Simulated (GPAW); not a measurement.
# The L₃ absorption edge of Ag

Ag (space group Im3̄m, No. 229); a = 3.311 Å. Nearest to the absorbing atom are 14 Ag at 2.87 to 3.31 Å. The Ag L₃ edge was computed with LDA in GPAW, from dipole transitions into the empty bands. One of the 8 atoms of the repeated cell carries a core hole, and the excited electron sits in the lowest empty state. The lines are broadened by a Gaussian of 2.4 eV full width that widens to 3.5 eV at 25 eV.

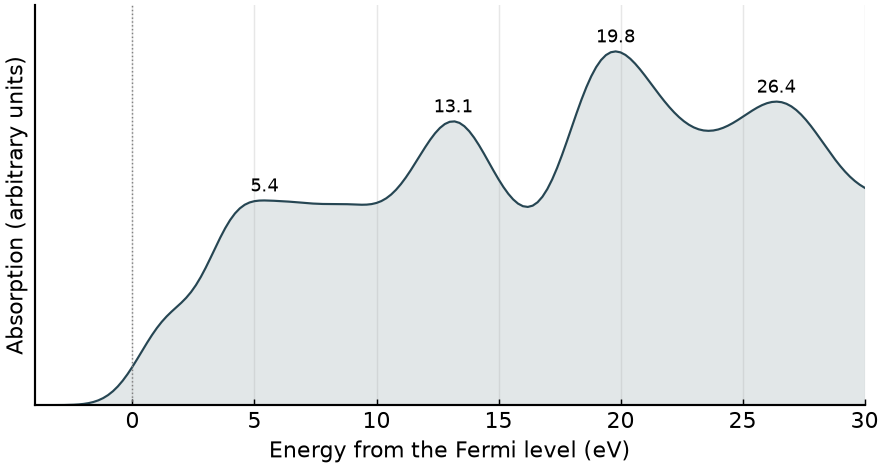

From a 2p level the dipole rule allows empty d and s states of the Ag atom; the d states dominate as a rule. The curve peaks 19.8 eV above the Fermi level; further maxima stand at 5.4 eV, 13.1 eV and 26.4 eV (58 %, 80 % and 86 % of its height). Half of the greatest height is reached at 3.8 eV. Only the L₃ part is shown: the L₂ edge isn't added. The cell is small for a core hole: its images are 5.7 Å away. This is not the usual form of Ag, which has the space group Fm3̄m.

Wall times of the underlying runs (GPAW, LDA, Ag, cutoff 430 eV), all on 4 MPI ranks of Intel Xeon Platinum 8488C (Sapphire Rapids), shared host:

| run | atoms | k-mesh | spectrum's k-mesh | empty bands | core hole | wall time |
| --- | --- | --- | --- | --- | --- | --- |
| SCF | 1 | 10×10×10 | – | – | – | 5.8 s |
| core-level spectrum | 8 | 5×5×5 | 6×6×6 | 89 | XCH | 43 s |
